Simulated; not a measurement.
# Na3MoClO4 (P4/nmm): the host for defect calculations

Aim: the runs on the perfect crystal Na3MoClO4 (P4/nmm) that a defect calculation needs first.

Method: plane-wave PAW DFT, PBEsol; relaxation of the defect-free supercell from random displacements, a test of the host's stability; PAW set soft_1.

## (1) Starting point

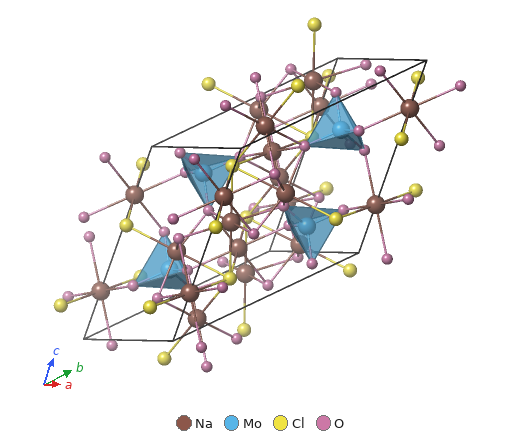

The starting structure, seen slightly off an axis (sodium brown, molybdenum blue, chlorine yellow, oxygen pink). Some periodic images of atoms are drawn too.

## (2) Defect free supercell relaxed from displaced atoms

The input displaces the atoms at random before the relaxation, so that it can leave a symmetric saddle if there is one.

pristine.rattled/input.yaml reads:

```yaml
crystal:
  lattice:
    - [0.0, 7.4819249301, 5.3173625961]
    - [7.4819249301, 0.0, 5.3173625961]
    - [7.4819249301, 7.4819249301, 0.0]
  atoms:
    - { symbol: Na, position: [0.0, 0.0, 0.75] }
    - { symbol: Na, position: [0.5, 0.5, 0.25] }
    - { symbol: Na, position: [0.25, 0.75, 0.0] }
    - { symbol: Na, position: [0.75, 0.25, 0.5] }
    - { symbol: Na, position: [0.0, 0.0, 0.25] }
    - { symbol: Na, position: [0.5, 0.5, 0.75] }
    - { symbol: Na, position: [0.25, 0.75, 0.5] }
    - { symbol: Na, position: [0.75, 0.25, 0.0] }
    - { symbol: Na, position: [0.0689236831, 0.5689236831, 0.9310763169] }
    - { symbol: Na, position: [0.5689236831, 0.0689236831, 0.4310763169] }
    - { symbol: Na, position: [0.4310763169, 0.9310763169, 0.0689236831] }
    - { symbol: Na, position: [0.9310763169, 0.4310763169, 0.5689236831] }
    - { symbol: Mo, position: [0.25, 0.25, 0.75] }
    - { symbol: Mo, position: [0.75, 0.75, 0.25] }
    - { symbol: Mo, position: [0.25, 0.25, 0.25] }
    - { symbol: Mo, position: [0.75, 0.75, 0.75] }
    - { symbol: Cl, position: [0.3264323407, 0.8264323407, 0.6735676593] }
    - { symbol: Cl, position: [0.8264323407, 0.3264323407, 0.1735676593] }
    - { symbol: Cl, position: [0.1735676593, 0.6735676593, 0.3264323407] }
    - { symbol: Cl, position: [0.6735676593, 0.1735676593, 0.8264323407] }
    - { symbol: O, position: [0.4447388331, 0.2551345031, 0.5552611669] }
    - { symbol: O, position: [0.9447388331, 0.7551345031, 0.0552611669] }
    - { symbol: O, position: [0.2551345031, 0.4447388331, 0.0552611669] }
    - { symbol: O, position: [0.7551345031, 0.9447388331, 0.5552611669] }
    - { symbol: O, position: [0.2551345031, 0.4447388331, 0.7448654969] }
    - { symbol: O, position: [0.7551345031, 0.9447388331, 0.2448654969] }
    - { symbol: O, position: [0.4447388331, 0.2551345031, 0.2448654969] }
    - { symbol: O, position: [0.9447388331, 0.7551345031, 0.7448654969] }
    - { symbol: O, position: [0.2448654969, 0.0552611669, 0.2551345031] }
    - { symbol: O, position: [0.7448654969, 0.5552611669, 0.7551345031] }
    - { symbol: O, position: [0.2448654969, 0.0552611669, 0.9447388331] }
    - { symbol: O, position: [0.7448654969, 0.5552611669, 0.4447388331] }
    - { symbol: O, position: [0.0552611669, 0.2448654969, 0.4447388331] }
    - { symbol: O, position: [0.5552611669, 0.7448654969, 0.9447388331] }
    - { symbol: O, position: [0.0552611669, 0.2448654969, 0.7551345031] }
    - { symbol: O, position: [0.5552611669, 0.7448654969, 0.2551345031] }
basis:
  ecutwfc: 420
  xc_grid: 2
hamiltonian:
  xc: pbesol
  pseudopotentials: { kind: paw, paw: { folder: soft_1 }, xc_functional: pbe }
kpoints:
  mp_grid: { grid: [1, 1, 1], shift: [0.25, 0.25, 0.25] }
scf:
  occupations: { method: fermi_dirac, width: 0.01 }
  max_iter: 80
output:
  forces: true
relax:
  f_tol: 0.01
  max_steps: 120
  random_displacement: { amplitude: 0.08, seed: 2881 }
checkpoint:
  write: "../pristine.rattled.run"
  compress: false
  write_wavefunctions: false
  write_every: 100000
```

Run with:

```bash
$ dft run input.yaml --threads 4 --pin off --max-ram 7536MiB --backend cpu --events-out ev --progress --plain --runs-dir out
```

Numbers of over 12 decimals in the logs are rounded to 6 here.

The log of the run:

```text
[... repeated set-up lines and file paths are left out, and long positions are rounded to six places ...]
Engine: dft, aarch64-unknown-linux-gnu
Pseudopotentials: kind: paw
Pseudopotential: Na, paw, valence charge 9, recommended cutoff 420 eV (normal), soft_1/Na.paw
Pseudopotential: Mo, paw, valence charge 14, recommended cutoff 420 eV (normal), soft_1/Mo.paw
Pseudopotential: Cl, paw, valence charge 7, recommended cutoff 420 eV (normal), soft_1/Cl.paw
Pseudopotential: O, paw, valence charge 6, recommended cutoff 420 eV (normal), soft_1/O.paw
Functional definition: PBEsol
  exchange = pbesol_x
  correlation = pbesol_c
Crystal: 36 atoms, lattice volume = 595.323 Å³
Basis set: ecut = 420 eV, 11657 PW (Γ), exchange–correlation on 128×128×144 points (8 copies of the dense FFT grid, shifted against one another)
Bands: 180, of which v1, the nominal top of the filled ones, is band 144 counted from 1 (143 counted from 0)
Symmetry: 1 space group operations
k-points: 1
Non-local potential: Na, projectors of the file, l = 0: 3, l = 1: 2, l = 2: 1
Non-local potential: Mo, projectors of the file, l = 0: 3, l = 1: 2, l = 2: 2, l = 3: 1
Non-local potential: Cl, projectors of the file, l = 0: 2, l = 1: 2, l = 2: 1
Non-local potential: O, projectors of the file, l = 0: 2, l = 1: 2, l = 2: 1
PAW form: soft (Blöchl's): semilocal exchange-correlation on the pseudo side does not see the compensation charge
PAW frozen core: Na, regenerated for the run's functional, and the local potential with it (the file was generated under x = pbe(κ = 0.804, μ = 0.219515), c = pbe(β = 0.066725))
PAW frozen core: Mo, regenerated for the run's functional, and the local potential with it (the file was generated under x = pbe(κ = 0.804, μ = 0.219515), c = pbe(β = 0.066725))
PAW frozen core: Cl, regenerated for the run's functional, and the local potential with it (the file was generated under x = pbe(κ = 0.804, μ = 0.219515), c = pbe(β = 0.066725))
PAW frozen core: O, regenerated for the run's functional, and the local potential with it (the file was generated under x = pbe(κ = 0.804, μ = 0.219515), c = pbe(β = 0.066725))
PAW one-centre angular grid: Na, 110 points (default); XC on 64 Gauss nodes
PAW one-centre angular grid: Mo, 590 points (default); XC on 64 Gauss nodes
PAW one-centre angular grid: Cl, 110 points (default); XC on 64 Gauss nodes
PAW one-centre angular grid: O, 110 points (default); XC on 64 Gauss nodes
Initial density: superposition of atomic densities (chi_scale 0.1, normalization cell, long waves kept (reshape's long-wave potential 0.05 eV rms))
Initial wavefunctions: pseudopotential atomic-orbital guess
Functional: x = pbesol(κ = 0.804, μ = 0.123457), c = pbesol(β = 0.046)
SCF iter   1: F=—  HF=-50573.357885 eV  |F-HF|=—  |Δ(HF+E_count)|=         —  Δρ=9.75e-2  dr2=8.66e1  ethr=3.10e-3  ⟨swp⟩=6.0  Hψ=639  notcnv=0
preconditioner: auto → Resta (q_TF=auto, 2.417 Å⁻¹)  ε∞=3.4  [insulator: Δε(μ)=4.388 eV  Ē_g=12.329 eV  σ=0.010 eV  W_gap=1.00  n_scr=140 (ndim 8)  ℏωp=19.3 eV  f_vac=0.001  D(μ)=0.00/eV (n_scr^D=0)  ε∞_Penn≈3.4]
SCF iter   2: F=—  HF=-50552.840406 eV  |F-HF|=—  |Δ(HF+E_count)|=    2.05e1  Δρ=4.12e-2  dr2=1.95e1  ethr=3.10e-3  ⟨swp⟩=3.0  Hψ=365  notcnv=0  defer=27
SCF iter   3: F=—  HF=-50547.691686 eV  |F-HF|=—  |Δ(HF+E_count)|=    5.15e0  Δρ=9.19e-3  dr2=6.97e-1  ethr=3.10e-3  ⟨swp⟩=4.0  Hψ=288  notcnv=0  defer=27
SCF iter   4: F=—  HF=-50547.518098 eV  |F-HF|=—  |Δ(HF+E_count)|=   1.74e-1  Δρ=3.25e-3  dr2=7.84e-2  ethr=2.42e-4  ⟨swp⟩=2.0  Hψ=338  notcnv=0  defer=27
SCF iter   5: F=—  HF=-50547.520331 eV  |F-HF|=—  |Δ(HF+E_count)|=   2.23e-3  Δρ=7.97e-4  dr2=5.14e-3  ethr=2.72e-5  ⟨swp⟩=3.0  Hψ=223  notcnv=0  defer=27
SCF iter   6: F=—  HF=-50547.523969 eV  |F-HF|=—  |Δ(HF+E_count)|=   3.64e-3  Δρ=3.02e-4  dr2=7.11e-4  ethr=1.78e-6  ⟨swp⟩=3.0  Hψ=279  notcnv=0  defer=27
SCF iter   7: F=—  HF=-50547.524927 eV  |F-HF|=—  |Δ(HF+E_count)|=   9.58e-4  Δρ=8.80e-5  dr2=4.84e-5  ethr=2.47e-7  ⟨swp⟩=2.0  Hψ=245  notcnv=0  defer=27
SCF iter   8: F=—  HF=-50547.524984 eV  |F-HF|=—  |Δ(HF+E_count)|=   5.74e-5  Δρ=2.64e-5  dr2=4.74e-6  ethr=1.68e-8  ⟨swp⟩=2.0  Hψ=282  notcnv=0  defer=27
SCF iter   9: F=-50547.524986 eV  HF=-50547.524986 eV  |F-HF|=4.12e-8  |Δ(HF+E_count)|=   1.67e-6  Δρ=7.20e-6  dr2=2.46e-7  ethr=8.68e-10  ⟨swp⟩=4.0  Hψ=531  notcnv=0
SCF 1 converged in 9 iterations: F = -50547.524986 eV  dr2 = 2.46e-7
  greatest PAW one-centre occupation: 0.999 electrons in one spin orbital (limit 2), on the Na atom at site 11 (counted from 0), in its partial waves of l = 0
relax step   1: F+E_penalty+E_count = -50547.52498598 eV  Δ(F+E_penalty+E_count) = +0.000e0 eV  max|allowed force component| = 6.218e0 eV/Å  Δτ_max = 0.0000 Å  (9 SCF iters, dr2 threshold 2.50e-6 eV, accepted)
[... the SCF cycles and remarks between the steps are left out from here to the last step ...]
relax step   2: F+E_penalty+E_count = -50548.94307196 eV  Δ(F+E_penalty+E_count) = -1.418e0 eV  max|allowed force component| = 1.342e0 eV/Å  Δτ_max = 0.1141 Å  (7 SCF iters, dr2 threshold 1.00e-4 eV, accepted)
relax step   3: F+E_penalty+E_count = -50549.08526409 eV  Δ(F+E_penalty+E_count) = -1.422e-1 eV  max|allowed force component| = 2.358e-1 eV/Å  Δτ_max = 0.0380 Å  (6 SCF iters, dr2 threshold 1.00e-4 eV, accepted)
relax step   4: F+E_penalty+E_count = -50549.08936436 eV  Δ(F+E_penalty+E_count) = -4.100e-3 eV  max|allowed force component| = 4.166e-1 eV/Å  Δτ_max = 0.0661 Å  (7 SCF iters, dr2 threshold 3.48e-6 eV, accepted)
relax step   5: F+E_penalty+E_count = -50549.12179264 eV  Δ(F+E_penalty+E_count) = -3.243e-2 eV  max|allowed force component| = 5.979e-2 eV/Å  Δτ_max = 0.0494 Å  (6 SCF iters, dr2 threshold 1.08e-5 eV, accepted)
relax step   6: F+E_penalty+E_count = -50549.12204689 eV  Δ(F+E_penalty+E_count) = -2.543e-4 eV  max|allowed force component| = 6.745e-2 eV/Å  Δτ_max = 0.0237 Å  (8 SCF iters, dr2 threshold 2.23e-7 eV, accepted)
relax step   7: F+E_penalty+E_count = -50549.12249901 eV  Δ(F+E_penalty+E_count) = -4.521e-4 eV  max|allowed force component| = 1.307e-1 eV/Å  Δτ_max = 0.0214 Å  (7 SCF iters, dr2 threshold 2.84e-7 eV, accepted)
relax step   8: F+E_penalty+E_count = -50549.12391218 eV  Δ(F+E_penalty+E_count) = -1.413e-3 eV  max|allowed force component| = 1.024e-2 eV/Å  Δτ_max = 0.0116 Å  (4 SCF iters, dr2 threshold 1.71e-5 eV, accepted)
relax step   9: F+E_penalty+E_count = -50549.12391288 eV  Δ(F+E_penalty+E_count) = -7.022e-7 eV  max|allowed force component| = 1.059e-2 eV/Å  Δτ_max = 0.0000 Å  (4 SCF iters, accepted)
SCF iter   1: F=—  HF=-50549.123432 eV  |F-HF|=—  |Δ(HF+E_count)|=         —  Δρ=1.23e-4  dr2=6.49e-5  ethr=1.38e-7  ⟨swp⟩=2.0  Hψ=346  notcnv=0  defer=27
SCF iter   2: F=—  HF=-50549.123937 eV  |F-HF|=—  |Δ(HF+E_count)|=   5.05e-4  Δρ=7.45e-5  dr2=1.82e-5  ethr=2.25e-8  ⟨swp⟩=1.0  Hψ=207  notcnv=0  defer=27
SCF iter   3: F=—  HF=-50549.123933 eV  |F-HF|=—  |Δ(HF+E_count)|=   3.30e-6  Δρ=4.22e-5  dr2=1.06e-5  ethr=6.30e-9  ⟨swp⟩=2.0  Hψ=233  notcnv=0  defer=27
SCF iter   4: F=—  HF=-50549.123931 eV  |F-HF|=—  |Δ(HF+E_count)|=   1.98e-6  Δρ=4.62e-6  dr2=1.27e-7  ethr=3.69e-9  ⟨swp⟩=2.0  Hψ=213  notcnv=0  defer=27
SCF iter   5: F=-50549.123931 eV  HF=-50549.123931 eV  |F-HF|=3.21e-9  |Δ(HF+E_count)|=   6.21e-8  Δρ=1.91e-6  dr2=1.85e-8  ethr=3.47e-11  ⟨swp⟩=4.0  Hψ=557  notcnv=0
SCF 10 converged in 5 iterations: F = -50549.123931 eV  dr2 = 1.85e-8
relax step  10: F+E_penalty+E_count = -50549.12393139 eV  Δ(F+E_penalty+E_count) = -1.851e-5 eV  max|allowed force component| = 5.233e-3 eV/Å  Δτ_max = 0.0013 Å  (5 SCF iters, accepted)
SCF converged after 5 iterations
Free energy (F): -50549.123931 eV
Harris-Foulkes:  -50549.123931 eV  (|F-HF|=3.21e-9)
Internal energy: -50549.123931 eV  (E = F + TS)
E sigma→0 (E₀):  -50549.123931 eV
Fermi energy:    4.578583 eV
--- Per-component energies (eV) ---
  E_band       = -4007.229609
  E_kinetic    = 6341.557542
  E_local      = -31333.551260  (includes V_loc(G=0)·N_el)
  E_nonlocal   = 4901.814571
  E_hartree    = 10971.042483
  E_xc         = -2691.861457
  E_vxc        = -3352.606917  (∫ρ·V_xc dr)
  E_paw        = -21086.031882  (= ΣΔE_a)
  E_vpaw       = -2506.542854  (= ΣTr[D̂ρ^β])
  E_aug_tail   = 0.013170  (compensation charges beyond the density's cutoff)
  E_ewald      = -17654.478960
  E_core_change = 2.371861  (= ΣΔE_core)
  E_smearing   = -0.000000  (= −TS)
  E_closure    = -0.000000  (closes the sum)
  Σ components = -50549.123931   (vs F -50549.123931, Δ=0.00e0)
--- Forces (eV/Å), atoms counted from 1 ---
  atom   1  Na    -0.00083675     0.00006032     0.00013587
  atom   2  Na    -0.00063514    -0.00043219     0.00012048
  atom   3  Na    -0.00079123    -0.00025784     0.00030383
  atom   4  Na    -0.00086388    -0.00008640     0.00025079
  atom   5  Na     0.00056711    -0.00001017     0.00070393
  atom   6  Na     0.00101320    -0.00045829     0.00046064
  atom   7  Na     0.00071600     0.00000552     0.00009426
  atom   8  Na     0.00098308     0.00021410     0.00009898
  atom   9  Na    -0.00073718    -0.00016259    -0.00023177
  atom  10  Na    -0.00046428    -0.00025693     0.00036389
  atom  11  Na     0.00027035    -0.00005127     0.00035787
  atom  12  Na     0.00025230    -0.00030129    -0.00043431
  atom  13  Mo    -0.00523321    -0.00167006     0.00008107
  atom  14  Mo    -0.00269480    -0.00096895     0.00010399
  atom  15  Mo     0.00342167     0.00037970     0.00115071
  atom  16  Mo     0.00203639    -0.00009485     0.00108158
  atom  17  Cl     0.00021719     0.00061113     0.00053885
  atom  18  Cl    -0.00006368     0.00020418     0.00032096
  atom  19  Cl    -0.00027363     0.00013883     0.00044042
  atom  20  Cl    -0.00014626     0.00014254     0.00080478
  atom  21  O      0.00370784     0.00022005    -0.00180589
  atom  22  O      0.00236173    -0.00001529    -0.00123132
  atom  23  O      0.00009265     0.00072749    -0.00041255
  atom  24  O      0.00013944     0.00055878    -0.00076466
  atom  25  O      0.00157955    -0.00024458     0.00193114
  atom  26  O      0.00071038    -0.00049462     0.00060657
  atom  27  O      0.00016171    -0.00064269    -0.00052086
  atom  28  O      0.00037349    -0.00082943    -0.00040913
  atom  29  O     -0.00285904     0.00002239    -0.00198649
  atom  30  O     -0.00283295     0.00034661    -0.00143279
  atom  31  O      0.00019213     0.00132871    -0.00133311
  atom  32  O      0.00010164     0.00156609    -0.00055524
  atom  33  O     -0.00030654    -0.00020871     0.00038666
  atom  34  O      0.00018218     0.00029502     0.00028558
  atom  35  O     -0.00024547     0.00016460     0.00024704
  atom  36  O     -0.00010491     0.00017926     0.00023707
  max |Σ_I F_I| component: 2.08e-5 eV/Å
--- Relaxed structure (10 steps of the walk, 10 accepted, 0 SCFs on fresh bases) ---
  F+E_penalty+E_count = -50549.12393139 eV   max|allowed force component| = 5.233e-3 eV/Å
  atoms:
    - { symbol: Na, position: [-0.002127, 0.000483, 0.750757] }
    - { symbol: Na, position: [0.497893, 0.500460, 0.250769] }
    - { symbol: Na, position: [0.247880, 0.750465, 0.000754] }
    - { symbol: Na, position: [0.747869, 0.250479, 0.500753] }
    - { symbol: Na, position: [-0.002141, 0.000437, 0.250762] }
    - { symbol: Na, position: [0.497891, 0.500417, 0.750750] }
    - { symbol: Na, position: [0.247902, 0.750447, 0.500731] }
    - { symbol: Na, position: [0.747910, 0.250448, 0.000718] }
    - { symbol: Na, position: [0.067457, 0.570066, 0.931255] }
    - { symbol: Na, position: [0.567450, 0.070042, 0.431263] }
    - { symbol: Na, position: [0.428296, 0.930854, 0.070257] }
    - { symbol: Na, position: [0.928322, 0.430874, 0.570240] }
    - { symbol: Mo, position: [0.248724, 0.249643, 0.750742] }
    - { symbol: Mo, position: [0.748739, 0.749638, 0.250733] }
    - { symbol: Mo, position: [0.247088, 0.251317, 0.250704] }
    - { symbol: Mo, position: [0.747063, 0.751324, 0.750715] }
    - { symbol: Cl, position: [0.325163, 0.827759, 0.674318] }
    - { symbol: Cl, position: [0.825177, 0.327765, 0.174335] }
    - { symbol: Cl, position: [0.170574, 0.673168, 0.327159] }
    - { symbol: Cl, position: [0.670569, 0.173146, 0.827160] }
    - { symbol: O, position: [0.443102, 0.255640, 0.555587] }
    - { symbol: O, position: [0.943134, 0.755639, 0.055594] }
    - { symbol: O, position: [0.253045, 0.445734, 0.055605] }
    - { symbol: O, position: [0.753057, 0.945753, 0.555604] }
    - { symbol: O, position: [0.252337, 0.444238, 0.746525] }
    - { symbol: O, position: [0.752360, 0.944231, 0.246522] }
    - { symbol: O, position: [0.441753, 0.254893, 0.246421] }
    - { symbol: O, position: [0.941715, 0.754864, 0.746469] }
    - { symbol: O, position: [0.243463, 0.056707, 0.254952] }
    - { symbol: O, position: [0.743427, 0.556727, 0.754944] }
    - { symbol: O, position: [0.242782, 0.055227, 0.945819] }
    - { symbol: O, position: [0.742757, 0.555210, 0.445826] }
    - { symbol: O, position: [0.052712, 0.245319, 0.445845] }
    - { symbol: O, position: [0.552666, 0.745326, 0.945841] }
    - { symbol: O, position: [0.054050, 0.246062, 0.755042] }
    - { symbol: O, position: [0.554085, 0.746072, 0.254997] }
```

Run time: 81 s. Hardware: 4 threads of Arm Neoverse N1, shared host; peak memory 0.95 GiB; 4.2 min of CPU time.

The steps of the relaxation:

```
step  energy less that of the first step (eV)  largest force component (eV/Å)
   1                                   0.0000                          6.2177
   2                                  -1.4181                          1.3419
   3                                  -1.5603                          0.2358
   4                                  -1.5644                          0.4166
   5                                  -1.5968                          0.0598
   6                                  -1.5971                          0.0674
   7                                  -1.5975                          0.1307
   8                                  -1.5989                          0.0102
   9                                  -1.5989                          0.0106
  10                                  -1.5989                          0.0052
```

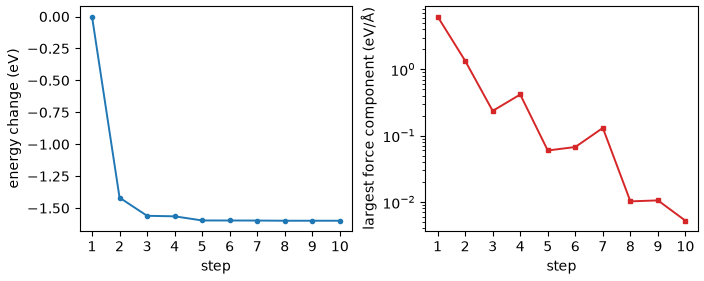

Energy and largest force along the relaxation.

The atoms that moved most (Å, from the sites as typed, ahead of the random displacement, the mean shift of all atoms taken out):

```
atom      dx      dy      dz  length
Cl20  -0.007  -0.007  -0.009   0.013
Cl19  -0.007  -0.007  -0.009   0.013
Cl18   0.007   0.007   0.009   0.013
Cl17   0.007   0.006   0.009   0.013
 O29   0.000  -0.002   0.009   0.009
 O30   0.001  -0.002   0.009   0.009
 O25   0.000   0.002  -0.009   0.009
 O26   0.000   0.002  -0.009   0.009
```

The relaxed structure:

```
Na Mo Cl O
1.0
     0.00000    7.48192    5.31736
     7.48192    0.00000    5.31736
     7.48192    7.48192    0.00000
Na Mo Cl O
12 4 4 16
Direct
  0.99787 0.00048 0.75076
  0.49789 0.50046 0.25077
  0.24788 0.75046 0.00075
  0.74787 0.25048 0.50075
  0.99786 0.00044 0.25076
  0.49789 0.50042 0.75075
  0.24790 0.75045 0.50073
  0.74791 0.25045 0.00072
  0.06746 0.57007 0.93125
  0.56745 0.07004 0.43126
  0.42830 0.93085 0.07026
  0.92832 0.43087 0.57024
  0.24872 0.24964 0.75074
  0.74874 0.74964 0.25073
  0.24709 0.25132 0.25070
  0.74706 0.75132 0.75071
  0.32516 0.82776 0.67432
  0.82518 0.32776 0.17433
  0.17057 0.67317 0.32716
  0.67057 0.17315 0.82716
  0.44310 0.25564 0.55559
  0.94313 0.75564 0.05559
  0.25304 0.44573 0.05560
  0.75306 0.94575 0.55560
  0.25234 0.44424 0.74652
  0.75236 0.94423 0.24652
  0.44175 0.25489 0.24642
  0.94171 0.75486 0.74647
  0.24346 0.05671 0.25495
  0.74343 0.55673 0.75494
  0.24278 0.05523 0.94582
  0.74276 0.55521 0.44583
  0.05271 0.24532 0.44585
  0.55267 0.74533 0.94584
  0.05405 0.24606 0.75504
  0.55408 0.74607 0.25500
```

The relaxation ends 44 meV an atom lower than the displaced start, with a largest force component of 0.0052 eV/Å.

## (3) Results

```json
{"symmetric supercell less the displaced and relaxed one": "0.000 eV"}
```

**Reading.** The energy fell by 1.599 eV from the randomly displaced start; against the sites as typed, Cl20 ends farthest off, by 0.01 Å, once the mean shift is taken out. The displaced cell ends within 0.01 eV of the symmetric one, so no lower structure shows in this supercell. All at zero temperature.

[Logs are printed without paths, hosts, clocks, repeated set-up lines and the standing remarks that a program may print on its own settings, such as how far it seeks lower states.]

[Hosts, paths, dates, database ids (printed as entryN), source tags and the programs' standing remarks are cut or masked in the printed files.]

[Runs of the host that timed out are not shown.]

[For some hosts the program warned that the k-mesh of the response run may be too coarse for force constants and the static dielectric constant; such warnings are not always shown.]
